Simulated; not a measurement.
# MnS: single-point calculation

System: MnS (8 atoms in the cell).
Method: DFT PBE, scalar-relativistic, plane waves, PAW, spin-polarised.

The structure derives from an entry of the Crystallography Open Database. Figures and captions count atoms from 1; the log counts them from 0 in places.

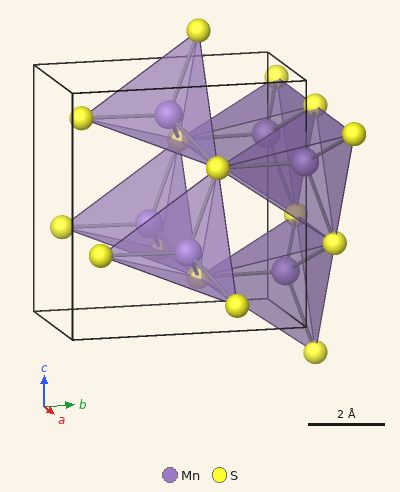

Figure 1. The structure (polyhedral view of the cell of the calculation, seen slightly off an axis; polyhedra are completed across the faces of the cell).

**Input**
```yaml
crystal:
  lattice:
    - [-3.901087791, 0.0, 0.0]
    - [0.0, 0.0, -6.3906760279]
    - [0.0, -6.6386253264, 0.0]
  atoms:
    - { symbol: Mn, position: [0.0, -0.0063007071, -0.3299527094], spin: 4.24 }
    - { symbol: Mn, position: [-0.5, -0.5063026039, -0.1700467797], spin: -4.24 }
    - { symbol: S, position: [0.0, -0.3786979565, -0.3351529117] }
    - { symbol: S, position: [-0.5, -0.8786987325, -0.1648470593] }
    - { symbol: Mn, position: [0.5, -0.0063026039, 0.1700467797], spin: -4.24 }
    - { symbol: Mn, position: [0.0, -0.5063007071, 0.3299527094], spin: 4.24 }
    - { symbol: S, position: [0.5, -0.3786987325, 0.1648470593] }
    - { symbol: S, position: [0.0, -0.8786979565, 0.3351529117] }
basis:
  ecutwfc: 420
  ecutrho_ratio: 4
kpoints:
  mp_grid: { grid: [6, 4, 4] }
hamiltonian:
  xc: pbe
scf:
  occupations: { method: gaussian, width: 0.05 }
  lower_state_search: "off"
output:
  forces: true
  stress: true
  eigenvalues: true
  populations: true
  eigenstates:
    kpoints:
      - [0.0, 0.34375, -0.09375]
      - [-0.012417548, 0.34375, -0.09375]
      - [0.012417548, 0.34375, -0.09375]
      - [0.0, 0.34375, -0.114881401]
      - [0.0, 0.34375, -0.072618599]
      - [0.0, 0.323407846, -0.09375]
      - [0.0, 0.364092154, -0.09375]
      - [-0.008780532, 0.34375, -0.108692157]
      - [0.008780532, 0.34375, -0.078807843]
      - [-0.008780532, 0.329365925, -0.09375]
      - [0.008780532, 0.358134075, -0.09375]
      - [0.0, 0.329365925, -0.108692157]
      - [0.0, 0.358134075, -0.078807843]
      - [-0.007169275, 0.332005452, -0.10595022]
      - [0.007169275, 0.355494548, -0.08154978]
      - [0.354167, 0.354167, -0.5]
      - [0.341749452, 0.354167, -0.5]
      - [0.366584548, 0.354167, -0.5]
      - [0.354167, 0.354167, -0.521131401]
      - [0.354167, 0.354167, -0.478868599]
      - [0.354167, 0.333824846, -0.5]
      - [0.354167, 0.374509154, -0.5]
      - [0.345386468, 0.354167, -0.514942157]
      - [0.362947532, 0.354167, -0.485057843]
      - [0.345386468, 0.339782925, -0.5]
      - [0.362947532, 0.368551075, -0.5]
      - [0.354167, 0.339782925, -0.514942157]
      - [0.354167, 0.368551075, -0.485057843]
      - [0.346997725, 0.342422452, -0.51220022]
      - [0.361336275, 0.365911548, -0.48779978]
    e_range: [-2.953728, 2.953728]
magnetization:
  spin_polarized: true
checkpoint:
  read: start.run
  write: ck
  compress: false
  write_wavefunctions: false
  write_every: 100000
```

Hardware: 2 threads of Intel Xeon @ 2.70GHz, 189 GiB of memory available, shared host.

Run as:
```bash
dft run input.yaml --threads 2 --pin off --max-ram 5120MiB --backend cpu --events-out ev --progress --plain --runs-dir out
```

**What the program printed**
```
Engine: dft, x86_64-unknown-linux-gnu
Pseudopotentials: kind: paw
Pseudopotential: Mn, paw, valence charge 15, recommended cutoff 420 eV (normal), Mn.paw
Pseudopotential: S, paw, valence charge 6, recommended cutoff 420 eV (normal), S.paw
Functional definition: PBE
  parameter kappa = 0.804
  parameter beta = 0.06672455060314922
  exchange = pbe_x(kappa = kappa, mu = beta*pi^2/3)
  correlation = pbe_c(beta = beta)
Crystal: 8 atoms, lattice volume = 165.505 Å³
Basis set: ecut = 420 eV, 3251 PW (Γ), exchange–correlation on 54×90×90 points (8 copies of the dense FFT grid, shifted against one another)
Bands: 61, of which v1, the nominal top of the filled ones, is band 42 counted from 1 (41 counted from 0)
Symmetry: 4 space group operations
Space group: Pmc21 (ITA 26), of the structure as read, at distance tolerance 5.5e-5 Å
Magnetic group: BNS 26.76 (UNI 174), of the structure as read, at distance tolerance 5.5e-5 Å
k-points: 36 of 96 (time reversal used)
Non-local potential: Mn, projectors of the file, l = 0: 3, l = 1: 2, l = 2: 3, l = 3: 1
Non-local potential: S, projectors of the file, l = 0: 2, l = 1: 2, l = 2: 2
PAW form: soft (Blöchl's): semilocal exchange-correlation on the pseudo side does not see the compensation charge
PAW one-centre angular grid: Mn, 590 points (default); XC on 64 Gauss nodes
PAW one-centre angular grid: S, 110 points (default); XC on 64 Gauss nodes
Initial density: read from a saved state, or passed on in memory by an earlier SCF of this step, an earlier step, the calling program or the single point that the run made first
Starting moments: Σ|m| = 16.96 μB on 4 of 8 sites; this step starts from the density that it was given
Initial wavefunctions: pseudopotential atomic-orbital guess
Functional: x = pbe(κ = 0.804, μ = 0.2195149727645171), c = pbe(β = 0.06672455060314922)
the translation (0.5, 0, 0.5) carries every atom to within crystal.symmetry.tolerance of an atom of its element with the starting moment reversed, but both spin channels are solved: the run starts from a saved state that isn't shown to keep it, or this solve from the single point that its walk made first
iter 1 solved again at ethr=1.61e-7 eV; its pass at ethr=3.10e-3 eV (dr2=1.35e-4 eV) is discarded
SCF iter   1: F=—  HF=-19208.643009 eV  |F-HF|=—  |Δ(HF+E_count)|=         —  Δρ=3.81e-7 (↑3.49e-7 ↓3.81e-7)  dr2=3.14e-10  dr2_m=6.13e-11  M=0.000 μB ∫|m|=17.619 μB  β_m=0.30  ethr=1.61e-7  ⟨swp⟩=3.1  Hψ=29392  notcnv=0
eigensolver tolerance schedule: the retry pair's looser diagonalisation over-reported the residual by 429925.65 of it (diagonalisation noise at an unbounded share of the residual, at the tolerance the schedule requests for it); recorded, not acted on — ethr = c·dr2/N_el stays at c = 1.0e-1
preconditioner: auto → Resta (q_TF=auto, 2.437 Å⁻¹)  ε∞=7.3  [insulator: Δε(μ)=1.473 eV  Ē_g=8.261 eV  σ=0.050 eV  W_gap=1.00  n_scr=38 (ndim 8)  ℏωp=20.8 eV  f_vac=0.035  D(μ)=0.00/eV (n_scr^D=0)  ε∞_Penn≈7.3]
spin=Collinear: Resta preconditioning applied to the charge; magnetization (m = ρ↑ − ρ↓) channel mixes plain (no charge-response kernel on spin).
SCF iter   2: F=—  HF=-19208.643015 eV  |F-HF|=—  |Δ(HF+E_count)|=   5.30e-6  Δρ=2.41e-7 (↑2.31e-7 ↓2.41e-7)  dr2=2.33e-10  dr2_m=1.29e-11  M=0.000 μB ∫|m|=17.619 μB  β_m=0.24  ethr=1.00e-12  ⟨swp⟩=6.8  Hψ=16557  notcnv=0
SCF iter   3: F=-19208.643015 eV  HF=-19208.643015 eV  |F-HF|=4.73e-11  |Δ(HF+E_count)|=  4.00e-11  Δρ=1.38e-7 (↑1.31e-7 ↓1.38e-7)  dr2=6.95e-11  dr2_m=5.02e-12  M=0.000 μB ∫|m|=17.619 μB  ethr=1.00e-12  ⟨swp⟩=1.0  Hψ=9072  notcnv=0
SCF 1 converged in 3 iterations: F = -19208.643015 eV  dr2 = 6.95e-11
  greatest PAW one-centre occupation: 1.003 electrons in one spin orbital (limit 2), on the Mn atom at site 1 (counted from 0), in its partial waves of l = 1
NSCF: frozen V_eff on 30 k-points
SCF converged after 3 iterations
Magnetization: 0.0000 μB (42.0000 up, 42.0000 down)
Absolute magnetization: 17.6225 μB (∫|ρ↑−ρ↓|, with the PAW one-centre terms)
Spin contamination: 8.9968 ħ² per cell (⟨S²⟩ above its minimum at these occupations)
Per-site moments (μB) at R_I (Å): [(3.856375768012157, 0.9768306896373301), (-3.856376355306478, 0.9768303190333093), (0.00022811840164058028, 0.9768306896373299), (-0.000227546895717505, 0.9768303190333091), (-3.8563763553064763, 0.9768303190333091), (3.8563757680121564, 0.9768306896373299), (-0.00022754689571680581, 0.9768303190333093), (0.00022811840164048227, 0.9768306896373301)]
Free energy (F): -19208.643015 eV
Harris-Foulkes:  -19208.643015 eV  (|F-HF|=4.73e-11)
Internal energy: -19208.643015 eV  (E = F + TS)
E sigma→0 (E₀):  -19208.643015 eV
Fermi energy:    7.957330 eV
--- Per-component energies (eV) ---
  E_band       = -1370.445758
  E_kinetic    = 1629.493147
  E_local      = -10986.232060  (includes V_loc(G=0)·N_el)
  E_nonlocal   = 1114.180074
  E_hartree    = 4519.333370
  E_xc         = -834.336760
  E_vxc        = -919.720447  (∫ρ·V_xc dr)
  E_paw        = -7623.420643  (= ΣΔE_a)
  E_vpaw       = -1246.834174  (= ΣTr[D̂ρ^β])
  E_aug_tail   = -0.000033  (compensation charges beyond the density's cutoff)
  E_ewald      = -7027.660108
  E_smearing   = -0.000000  (= −TS)
  E_closure    = 0.000000  (closes the sum)
  Σ components = -19208.643015   (vs F -19208.643015, Δ=0.00e0)
--- Forces (eV/Å), atoms counted from 1 ---
  atom   1  Mn    -0.00000000     0.00217223     0.00770059
  atom   2  Mn     0.00000000    -0.00212310     0.00764308
  atom   3  S      0.00000000    -0.00255549    -0.00766813
  atom   4  S     -0.00000000     0.00252671    -0.00767443
  atom   5  Mn    -0.00000000     0.00212310     0.00764308
  atom   6  Mn     0.00000000    -0.00217223     0.00770059
  atom   7  S      0.00000000    -0.00252671    -0.00767443
  atom   8  S     -0.00000000     0.00255549    -0.00766813
  max |Σ_I F_I| component: 2.22e-6 eV/Å
--- Stress (GPa, compression-positive) ---
        0.026589       0.000000       0.000000
        0.000000      -0.007411       0.000000
        0.000000       0.000000       0.032488
  P = ⅓ Tr σ = 0.0172 GPa (0.172 kbar)
--- Band table (eV; the first three rows and the last of 72) ---
  k-point 0 ↑: bands = ["-73.5598", "-73.5598", "-69.1601", "-69.1600", "-42.3371", "-42.3367", "-42.3102", "-42.3090", "-42.2949", "-42.2948", "-38.0097", "-38.0095", "-38.0008", "-38.0006", "-37.9943", "-37.9933", "-5.9515", "-5.2225", "-5.1873", "-4.9680", "2.3407", "2.5887", "2.8215", "3.4107", "3.5575", "3.6040", "3.6654", "3.7645", "4.0121", "4.0454", "4.1594", "4.4351", "5.2229", "5.2545", "5.3342", "5.8681", "6.2206", "6.6745", "6.8193", "6.8488", "7.1835", "7.2115", "8.6926", "9.0222", "9.1097", "9.3741", "9.6154", "9.6641", "9.9148", "10.1922", "10.4980", "10.5553", "10.7270", "11.6928", "12.6190", "12.6464", "13.3655", "14.5596", "14.5819", "14.7580", "14.9768"]
  k-point 1 ↑: bands = ["-73.5598", "-73.5598", "-69.1601", "-69.1600", "-42.3371", "-42.3367", "-42.3102", "-42.3090", "-42.2949", "-42.2948", "-38.0097", "-38.0095", "-38.0008", "-38.0006", "-37.9943", "-37.9933", "-5.8620", "-5.3423", "-5.1726", "-4.9767", "2.4700", "2.7312", "2.9876", "3.2774", "3.5396", "3.5565", "3.6044", "3.7342", "3.7828", "4.0755", "4.1715", "4.4393", "5.2227", "5.2475", "5.3470", "5.8530", "6.1859", "6.4273", "6.8643", "7.0064", "7.1389", "7.2111", "8.8281", "9.0220", "9.0975", "9.4804", "9.5437", "9.6838", "10.0755", "10.1602", "10.4328", "10.6400", "10.7581", "11.9436", "12.5225", "12.8888", "13.4598", "14.2493", "14.7750", "14.7973", "15.0016"]
  k-point 2 ↑: bands = ["-73.5598", "-73.5598", "-69.1601", "-69.1600", "-42.3370", "-42.3367", "-42.3102", "-42.3090", "-42.2949", "-42.2948", "-38.0097", "-38.0095", "-38.0008", "-38.0006", "-37.9943", "-37.9933", "-5.6351", "-5.6162", "-5.0635", "-5.0628", "2.7944", "2.8143", "3.0152", "3.3679", "3.4001", "3.4012", "3.5558", "3.6047", "3.7116", "4.0483", "4.1835", "4.4436", "5.2229", "5.2632", "5.3341", "5.8370", "6.1641", "6.2872", "6.9449", "6.9798", "7.1054", "7.2017", "9.0146", "9.0330", "9.0561", "9.5648", "9.5784", "9.7743", "10.1063", "10.1769", "10.2893", "10.5159", "11.3805", "11.5678", "12.6565", "13.1613", "13.5369", "14.0976", "14.5801", "14.7125", "14.9953"]
  k-point 35 ↓: bands = ["-73.5597", "-73.5597", "-69.1599", "-69.1599", "-42.3367", "-42.3367", "-42.3094", "-42.3094", "-42.2971", "-42.2971", "-38.0094", "-38.0094", "-38.0040", "-38.0040", "-37.9935", "-37.9935", "-5.0966", "-5.0966", "-5.0863", "-5.0863", "2.2704", "2.2704", "2.4568", "2.4568", "3.6370", "3.6370", "3.8939", "3.8939", "4.0893", "4.0893", "4.3474", "4.3474", "5.3478", "5.3478", "5.6340", "5.6340", "6.0929", "6.0929", "6.4233", "6.4233", "6.8392", "6.8392", "8.8541", "8.8541", "9.0596", "9.0596", "9.1805", "9.1805", "9.4469", "9.4469", "9.8204", "9.8204", "12.0436", "12.0436", "12.2448", "12.2448", "13.9529", "13.9529", "14.2769", "14.2769", "16.1120"]
--- Löwdin populations: 8 sites ---
  site symbol       q [e]    m [muB]
     0     Mn     14.0611     4.2630
     1     Mn     14.0611    -4.2630
     2      S      6.7739     0.0027
     3      S      6.7739    -0.0027
     4     Mn     14.0611    -4.2630
     5     Mn     14.0611     4.2630
     6      S      6.7739    -0.0027
     7      S      6.7739     0.0027
  spilling = 0.007857 (of n_electrons = 84.000000)
```

**File populations.tsv**
```
# site	symbol	l	j	q_up	q_dn
# orbitals = lowdin
# n_electrons = 84.000000
# spilling = 0.007857
0	Mn	0_3S	-	0.999705	0.999783
0	Mn	0_4S	-	0.291962	0.247011
0	Mn	1_3P	-	2.999060	2.998224
0	Mn	2_3D	-	4.871303	0.654052
1	Mn	0_3S	-	0.999783	0.999705
1	Mn	0_4S	-	0.247011	0.291962
1	Mn	1_3P	-	2.998225	2.999060
1	Mn	2_3D	-	0.654051	4.871303
2	S	0_3S	-	0.893062	0.892854
2	S	1_3P	-	2.495246	2.492735
3	S	0_3S	-	0.892854	0.893061
3	S	1_3P	-	2.492734	2.495244
4	Mn	0_3S	-	0.999783	0.999705
4	Mn	0_4S	-	0.247011	0.291962
4	Mn	1_3P	-	2.998225	2.999060
4	Mn	2_3D	-	0.654051	4.871303
5	Mn	0_3S	-	0.999705	0.999783
5	Mn	0_4S	-	0.291962	0.247011
5	Mn	1_3P	-	2.999060	2.998224
5	Mn	2_3D	-	4.871303	0.654052
6	S	0_3S	-	0.892854	0.893061
6	S	1_3P	-	2.492734	2.495244
7	S	0_3S	-	0.893062	0.892854
7	S	1_3P	-	2.495246	2.492735
```

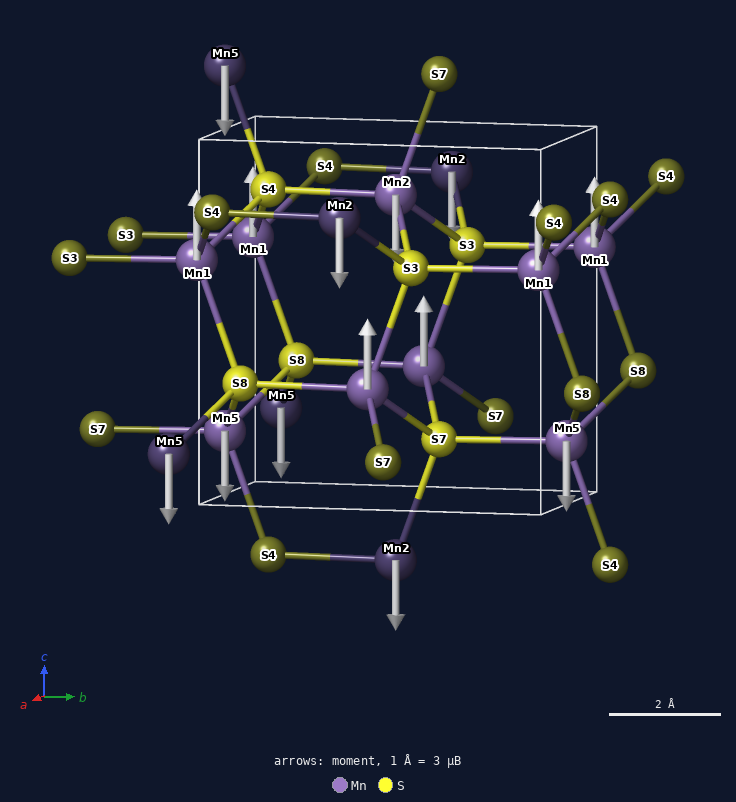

Figure 2. Magnetic moments of the sites as white arrows (ball-and-stick view of the cell of the calculation, seen slightly off an axis; neighbours outside the cell are drawn fainter; atoms are numbered from 1 in the order of the input); small moments hardly show. The run is collinear, so the axis drawn is arbitrary. Site moments: Mn2, Mn5 (−3.86 μB); Mn1, Mn6 (3.86 μB). They are counted near the atoms and needn't add up to the moment of the cell.

**Results in brief**

```json
{"quantity": "outcome", "value": "converged"}
{"quantity": "space group (tolerance 0.01 Å)", "value": "Cmc2₁ (36)"}
{"quantity": "electrons treated", "value": "84"}
{"quantity": "free energy", "value": "−19208.6430 eV"}
{"quantity": "Fermi energy", "value": "7.957 eV"}
{"quantity": "gap on the k-point mesh", "value": "1.47 eV"}
{"quantity": "net moment of the cell", "value": "0.00 μB"}
{"quantity": "integrated absolute moment", "value": "17.62 μB"}
{"quantity": "pressure", "value": "0.02 GPa"}
{"quantity": "largest force (length of the vector)", "value": "0.008 eV/Å"}
{"quantity": "wall time", "value": "61 s (CPU time 2 min)"}
{"quantity": "peak memory", "value": "0.86 GiB"}
```

**Notes**

Warnings of the run: the state was not tested for a lower one. Semilocal DFT without U tends to delocalise the d electrons of such compounds and to underestimate the gap.
